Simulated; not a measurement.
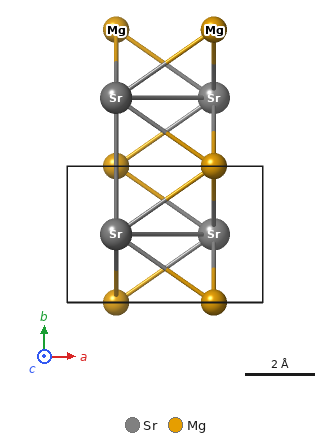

Fig. 1: The structure (ball-and-stick view of the cell of the calculation, repeated 1 × 2 × 1, along the c axis).

Phonon calculation, with input and output: SrMg

SrMg (4 atoms in the cell), computed with DFT, LDA, PAW with the program's default frozen-core files, scalar-relativistic; harmonic phonons by finite displacements, no spin polarisation.

The structure derives from a Materials Project entry. It belongs to a series of runs on one base structure; here: volume scaled by 0.980, PAW files.

**The input**
```yaml
crystal:
  lattice:
    - [5.72851188444, 0.0, 0.0]
    - [0.0, 3.9992605398, 0.0]
    - [0.0, 0.0, 5.72952306347]
  atoms:
    - { symbol: Sr, position: [0.25, 0.5, 0.750014890577] }
    - { symbol: Sr, position: [0.75, 0.5, 0.249985109423] }
    - { symbol: Mg, position: [0.75, 0.0, 0.749963081979] }
    - { symbol: Mg, position: [0.25, 0.0, 0.250036918021] }
kpoints:
  mp_grid: { grid: [6, 8, 6] }
scf:
  occupations: { method: fermi_dirac, width: 0.1 }
hamiltonian:
  xc: lda
  pseudopotentials: { kind: paw }
phonons:
  supercell: [1, 1, 1]
```

Command:
```bash
dft run input.yaml --threads 2 --pin off --max-ram 6144MiB --backend cpu --events-out ev --progress --plain --runs-dir out
```

**What the program printed**
```
Engine: dft, x86_64-unknown-linux-gnu
Pseudopotentials: kind: paw
Pseudopotential: Sr, paw, valence charge 10, recommended cutoff 420 eV (normal), Sr.paw
Pseudopotential: Mg, paw, valence charge 10, recommended cutoff 420 eV (normal), Mg.paw
Functional definition: SPW92
  exchange = slater_x
  correlation = pw_c
Crystal: 4 atoms, lattice volume = 131.262 Å³
Basis set: ecut = 420 eV, 2593 PW (Γ)
Bands: 24, of which v1, the nominal top of the filled ones, is band 20 counted from 1 (19 counted from 0)
Symmetry: 8 space group operations
k-points: 80 of 288
Non-local potential: Sr, projectors of the file, l = 0: 3, l = 1: 2, l = 2: 2
Non-local potential: Mg, projectors of the file, l = 0: 3, l = 1: 2, l = 2: 1
PAW form: soft (Blöchl's): semilocal exchange-correlation on the pseudo side does not see the compensation charge
PAW frozen core: Sr, regenerated for the run's functional, and the local potential with it (the file was generated under x = pbe(κ = 0.804, μ = 0.2195149727645171), c = pbe(β = 0.06672455060314922))
PAW frozen core: Mg, regenerated for the run's functional, and the local potential with it (the file was generated under x = pbe(κ = 0.804, μ = 0.2195149727645171), c = pbe(β = 0.06672455060314922))
PAW one-centre angular grid: Sr, 110 points (default); XC on 64 Gauss nodes
PAW one-centre angular grid: Mg, 110 points (default); XC on 64 Gauss nodes
Initial density: superposition of atomic densities (neutral atoms: chi_scale 0, normalization atom), corrected by the library's trained network
Initial wavefunctions: pseudopotential atomic-orbital guess
Functional: x = slater, c = lda
SCF iter   1: F=—  HF=-10692.199703 eV  |F-HF|=—  |Δ(HF+E_count)|=         —  Δρ=4.70e-3  dr2=9.16e-3  ethr=1.77e-3  ⟨swp⟩=9.4  Hψ=23547  notcnv=0
automatic band count: the SCF goes on with 28 bands, as 24 were too few: the levels above may hold too much charge
preconditioner: auto → Kerker (q_TF=auto, 2.238 Å⁻¹)  [metal: Δε(μ)=0.017 eV  Ē_g=3.963 eV  σ=0.100 eV  W_gap=0.04  n_scr=30 (ndim 8)  ℏωp=9.2 eV  f_vac=0.000  D(μ)=3.44/eV (n_scr^D=18)]
SCF iter   2: F=—  HF=-10692.193249 eV  |F-HF|=—  |Δ(HF+E_count)|=   6.45e-3  Δρ=2.01e-3  dr2=1.91e-3  ethr=2.29e-5  ⟨swp⟩=2.0  Hψ=4423  notcnv=0
SCF iter   3: F=—  HF=-10692.192959 eV  |F-HF|=—  |Δ(HF+E_count)|=   2.91e-4  Δρ=5.28e-4  dr2=2.22e-4  ethr=4.77e-6  ⟨swp⟩=2.1  Hψ=2997  notcnv=0
SCF iter   4: F=—  HF=-10692.193037 eV  |F-HF|=—  |Δ(HF+E_count)|=   7.79e-5  Δρ=9.97e-5  dr2=1.26e-5  ethr=5.54e-7  ⟨swp⟩=2.2  Hψ=3098  notcnv=0
SCF iter   5: F=—  HF=-10692.193037 eV  |F-HF|=—  |Δ(HF+E_count)|=   7.74e-7  Δρ=3.55e-5  dr2=1.15e-6  ethr=3.15e-8  ⟨swp⟩=2.0  Hψ=3034  notcnv=0
SCF iter   6: F=—  HF=-10692.193037 eV  |F-HF|=—  |Δ(HF+E_count)|=   4.02e-7  Δρ=6.43e-6  dr2=9.23e-8  ethr=2.87e-9  ⟨swp⟩=2.0  Hψ=3162  notcnv=0
SCF iter   7: F=—  HF=-10692.193037 eV  |F-HF|=—  |Δ(HF+E_count)|=   2.96e-8  Δρ=1.36e-6  dr2=3.29e-9  ethr=2.31e-10  ⟨swp⟩=2.0  Hψ=3250  notcnv=0
SCF iter   8: F=—  HF=-10692.193037 eV  |F-HF|=—  |Δ(HF+E_count)|=  7.53e-10  Δρ=4.16e-7  dr2=1.91e-10  ethr=8.22e-12  ⟨swp⟩=3.0  Hψ=3733  notcnv=0
SCF iter   9: F=-10692.193037 eV  HF=-10692.193037 eV  |F-HF|=7.28e-12  |Δ(HF+E_count)|=  7.46e-11  Δρ=6.09e-8  dr2=1.04e-11  ethr=1.00e-12  ⟨swp⟩=5.5  Hψ=8317  notcnv=0
SCF 1 converged in 9 iterations: F = -10692.193037 eV  dr2 = 1.04e-11
  greatest PAW one-centre occupation: 1.000 electrons in one spin orbital (limit 2), on the Mg atom at site 3 (counted from 0), in its partial waves of l = 1
Bands: 28, of which v1, the nominal top of the filled ones, is band 20 counted from 1 (19 counted from 0)
Symmetry: 1 space group operations
k-points: 148 of 288 (time reversal used)
Initial density: handed on by an earlier stage of this run
Initial wavefunctions: those handed on with the density
iter 1 solved again at ethr=1.71e-8 eV; its pass at ethr=3.10e-3 eV (dr2=6.83e-6 eV) is discarded
SCF iter   1: F=—  HF=-10692.193032 eV  |F-HF|=—  |Δ(HF+E_count)|=         —  Δρ=4.65e-5  dr2=2.05e-6  ethr=1.71e-8  ⟨swp⟩=3.0  Hψ=21255  notcnv=0  defer=1
preconditioner: auto → Kerker (q_TF=auto, 2.238 Å⁻¹)  [metal: Δε(μ)=0.016 eV  Ē_g=3.965 eV  σ=0.100 eV  W_gap=0.04  n_scr=30 (ndim 8)  ℏωp=9.2 eV  f_vac=0.000  D(μ)=3.44/eV (n_scr^D=18)]
SCF iter   2: F=—  HF=-10692.193030 eV  |F-HF|=—  |Δ(HF+E_count)|=   1.08e-6  Δρ=2.59e-5  dr2=8.78e-7  ethr=5.13e-9  ⟨swp⟩=1.0  Hψ=4138  notcnv=0  defer=1
SCF iter   3: F=—  HF=-10692.193030 eV  |F-HF|=—  |Δ(HF+E_count)|=   2.14e-7  Δρ=4.55e-6  dr2=3.67e-8  ethr=2.20e-9  ⟨swp⟩=2.0  Hψ=6312  notcnv=0  defer=1
SCF iter   4: F=—  HF=-10692.193030 eV  |F-HF|=—  |Δ(HF+E_count)|=   5.43e-9  Δρ=7.48e-7  dr2=5.89e-10  ethr=9.18e-11  ⟨swp⟩=2.0  Hψ=4687  notcnv=0  defer=1
SCF iter   5: F=—  HF=-10692.193030 eV  |F-HF|=—  |Δ(HF+E_count)|=  9.46e-11  Δρ=2.10e-7  dr2=3.79e-11  ethr=1.47e-12  ⟨swp⟩=2.0  Hψ=7328  notcnv=0  defer=1
SCF iter   6: F=-10692.193030 eV  HF=-10692.193030 eV  |F-HF|=1.82e-12  |Δ(HF+E_count)|=  2.00e-11  Δρ=5.17e-8  dr2=5.34e-12  ethr=1.00e-12  ⟨swp⟩=6.3  Hψ=18126  notcnv=0
SCF 2 converged in 6 iterations: F = -10692.193030 eV  dr2 = 5.34e-12
iter 1 solved again at ethr=1.00e-12 eV; its pass at ethr=3.10e-3 eV (dr2=9.63e-11 eV) is discarded
SCF iter   1: F=—  HF=-10692.193031 eV  |F-HF|=—  |Δ(HF+E_count)|=         —  Δρ=5.30e-7  dr2=1.24e-10  ethr=1.00e-12  ⟨swp⟩=3.0  Hψ=23271  notcnv=0
SCF iter   2: F=—  HF=-10692.193031 eV  |F-HF|=—  |Δ(HF+E_count)|=  1.82e-12  Δρ=2.75e-7  dr2=4.42e-11  ethr=1.00e-12  ⟨swp⟩=1.0  Hψ=4138  notcnv=0
SCF iter   3: F=-10692.193031 eV  HF=-10692.193031 eV  |F-HF|=3.64e-12  |Δ(HF+E_count)|=    0.00e0  Δρ=3.08e-8  dr2=2.58e-12  ethr=1.00e-12  ⟨swp⟩=5.6  Hψ=19475  notcnv=0
SCF 3 converged in 3 iterations: F = -10692.193031 eV  dr2 = 2.58e-12
  greatest PAW one-centre occupation: 1.000 electrons in one spin orbital (limit 2), on the Mg atom at site 2 (counted from 0), in its partial waves of l = 1
iter 1 solved again at ethr=3.15e-8 eV; its pass at ethr=3.10e-3 eV (dr2=1.26e-5 eV) is discarded
SCF iter   1: F=—  HF=-10692.193033 eV  |F-HF|=—  |Δ(HF+E_count)|=         —  Δρ=3.92e-5  dr2=1.00e-5  ethr=3.15e-8  ⟨swp⟩=3.3  Hψ=21676  notcnv=0  defer=1
SCF iter   2: F=—  HF=-10692.193033 eV  |F-HF|=—  |Δ(HF+E_count)|=   3.98e-7  Δρ=2.54e-5  dr2=4.55e-6  ethr=2.51e-8  ⟨swp⟩=1.0  Hψ=4138  notcnv=0  defer=1
SCF iter   3: F=—  HF=-10692.193031 eV  |F-HF|=—  |Δ(HF+E_count)|=   1.17e-6  Δρ=2.59e-6  dr2=8.11e-9  ethr=1.14e-8  ⟨swp⟩=2.0  Hψ=4794  notcnv=0  defer=1
SCF iter   4: F=—  HF=-10692.193029 eV  |F-HF|=—  |Δ(HF+E_count)|=   2.19e-6  Δρ=1.29e-6  dr2=1.64e-9  ethr=2.03e-11  ⟨swp⟩=3.0  Hψ=8185  notcnv=0  defer=1
SCF iter   5: F=—  HF=-10692.193029 eV  |F-HF|=—  |Δ(HF+E_count)|=  2.18e-10  Δρ=3.50e-7  dr2=2.23e-10  ethr=4.11e-12  ⟨swp⟩=2.6  Hψ=6420  notcnv=0  defer=1
SCF iter   6: F=—  HF=-10692.193029 eV  |F-HF|=—  |Δ(HF+E_count)|=  6.37e-11  Δρ=1.01e-7  dr2=1.44e-11  ethr=1.00e-12  ⟨swp⟩=2.3  Hψ=5179  notcnv=0  defer=1
SCF iter   7: F=-10692.193029 eV  HF=-10692.193029 eV  |F-HF|=0.00e0  |Δ(HF+E_count)|=  1.82e-12  Δρ=2.10e-8  dr2=6.98e-13  ethr=1.00e-12  ⟨swp⟩=6.0  Hψ=17311  notcnv=0
SCF 4 converged in 7 iterations: F = -10692.193029 eV  dr2 = 6.98e-13
iter 1 solved again at ethr=2.92e-12 eV; its pass at ethr=3.10e-3 eV (dr2=1.17e-9 eV) is discarded
SCF iter   1: F=—  HF=-10692.193029 eV  |F-HF|=—  |Δ(HF+E_count)|=         —  Δρ=2.73e-7  dr2=8.94e-11  ethr=2.92e-12  ⟨swp⟩=4.1  Hψ=22632  notcnv=0
SCF iter   2: F=—  HF=-10692.193029 eV  |F-HF|=—  |Δ(HF+E_count)|=  1.46e-11  Δρ=1.48e-7  dr2=3.36e-11  ethr=1.00e-12  ⟨swp⟩=1.0  Hψ=4139  notcnv=0
SCF iter   3: F=-10692.193029 eV  HF=-10692.193029 eV  |F-HF|=0.00e0  |Δ(HF+E_count)|=  7.28e-12  Δρ=2.13e-8  dr2=1.29e-12  ethr=1.00e-12  ⟨swp⟩=5.9  Hψ=19448  notcnv=0
SCF 5 converged in 3 iterations: F = -10692.193029 eV  dr2 = 1.29e-12
SCF converged after 9 iterations
Free energy (F): -10692.193037 eV
Harris-Foulkes:  -10692.193037 eV  (|F-HF|=7.28e-12)
Internal energy: -10692.080341 eV  (E = F + TS)
E sigma→0 (E₀):  -10692.136689 eV
Entropy (-TS):   -0.112696 eV (-28.174 meV/atom)
Fermi energy:    6.080554 eV
--- Per-component energies (eV) ---
  E_band       = -938.900738
  E_kinetic    = 639.235433
  E_local      = -4766.815996  (includes V_loc(G=0)·N_el)
  E_nonlocal   = 607.120112
  E_hartree    = 1560.348500
  E_xc         = -397.207150
  E_vxc        = -393.869361  (∫ρ·V_xc dr)
  E_paw        = -5737.364318  (= ΣΔE_a)
  E_vpaw       = -145.267978  (= ΣTr[D̂ρ^β])
  E_aug_tail   = -0.000000  (compensation charges beyond the density's cutoff)
  E_ewald      = -2598.286152
  E_core_change = 0.889230  (= ΣΔE_core)
  E_smearing   = -0.112696  (= −TS)
  E_closure    = -0.000000  (closes the sum)
  Σ components = -10692.193037   (vs F -10692.193037, Δ=0.00e0)
--- Forces (eV/Å), atoms counted from 1 ---
  atom   1  Sr     0.00000000     0.00000000     0.00011108
  atom   2  Sr     0.00000000    -0.00000000    -0.00011108
  atom   3  Mg     0.00000000     0.00000000     0.00015314
  atom   4  Mg     0.00000000    -0.00000000    -0.00015314
  max |Σ_I F_I| component: 0.00e0 eV/Å
--- Band table (eV; the first three rows and the last of 80) ---
  k-point 0: bands = ["-69.1287", "-69.1286", "-36.5577", "-36.5577", "-36.5570", "-36.5569", "-36.5563", "-36.5561", "-29.5796", "-29.5587", "-11.7385", "-11.7385", "-11.5620", "-11.5619", "-11.5545", "-11.5181", "1.0459", "3.7658", "6.1460", "6.1474", "6.3671", "6.8019", "6.8301", "9.2982", "9.2983", "10.0288", "10.0290", "10.2409"]
  k-point 1: bands = ["-69.1287", "-69.1287", "-36.5577", "-36.5576", "-36.5570", "-36.5570", "-36.5563", "-36.5562", "-29.5782", "-29.5601", "-11.7288", "-11.7269", "-11.5760", "-11.5740", "-11.5520", "-11.5205", "1.2033", "3.6606", "5.5059", "6.1781", "6.7335", "6.8441", "7.1986", "9.2116", "9.2676", "9.3798", "9.7738", "10.1852"]
  k-point 2: bands = ["-69.1287", "-69.1287", "-36.5576", "-36.5575", "-36.5572", "-36.5571", "-36.5562", "-36.5562", "-29.5743", "-29.5639", "-11.7009", "-11.6950", "-11.6128", "-11.6068", "-11.5453", "-11.5271", "1.6562", "3.1237", "5.4940", "6.2673", "6.5762", "6.6810", "7.9259", "8.4629", "9.0858", "9.3213", "9.6151", "10.3840"]
  k-point 79: bands = ["-69.1286", "-69.1286", "-36.5577", "-36.5577", "-36.5572", "-36.5572", "-36.5568", "-36.5568", "-29.5569", "-29.5569", "-11.7550", "-11.7550", "-11.7350", "-11.7350", "-11.5222", "-11.5222", "3.8122", "3.8122", "6.1705", "6.1705", "6.2059", "6.2059", "6.4183", "6.4183", "9.1588", "9.1588", "9.2060", "9.2060"]
--- Phonons: 4 displaced members + reference (amplitude 0.0025 Å, Σ member SCF iterations 19) ---
  symmetry images taken by strict's conditions (phonons.symmetry_images: auto; settled by no image being taken that strict refuses)
  ASR residual: 2.040e-4 → 0.000e0 eV/Å²; symmetrization residual: 1.257e-4 eV/Å²
  largest component of a force at the reference: 1.5e-4 eV/Å
  ASR residual per site (eV/Å²): 2.04e-4 2.04e-4 6.90e-5 6.90e-5
  Γ frequencies (cm⁻¹): 0.00 0.00 0.00 44.04 44.10 78.60 155.44 155.54 171.82 180.34 181.54 181.65
  density of states and harmonic sums: on the 11×16×11 q-mesh, interpolated from the force constants of a 1×1×1 supercell (no non-analytic term)
  largest difference from the sums on the solved wave vectors: F 5.34e-1 eV, S 7.92e-4 and C_V 2.58e-4 eV/K
  zero-point energy: 0.087080 eV/cell   skipped modes (ω ≤ 0): 3   left out of the sums: 1.29e-4 of the cell's modes: C_V's classical limit lies that fraction below 3 k_B per atom; for a crystal, a wire or a layer, F and S can be off by more, and a phonons.interpolated_qmesh denser along its periods is the remedy for the sampling
```

**Key numbers**

```csv
quantity,value
outcome,converged
space group (tolerance 0.01 Å),P4/mmm (123)
electrons treated,40
free energy,−10692.1930 eV
Fermi energy,6.081 eV
largest force (length of the vector),under 0.001 eV/Å
hardware,"2 threads of Intel Xeon @ 2.50GHz (Skylake/Cascade Lake), 128 GiB of memory available, shared host"
wall time,66 s (CPU time 2.2 min)
peak memory,0.79 GiB
```
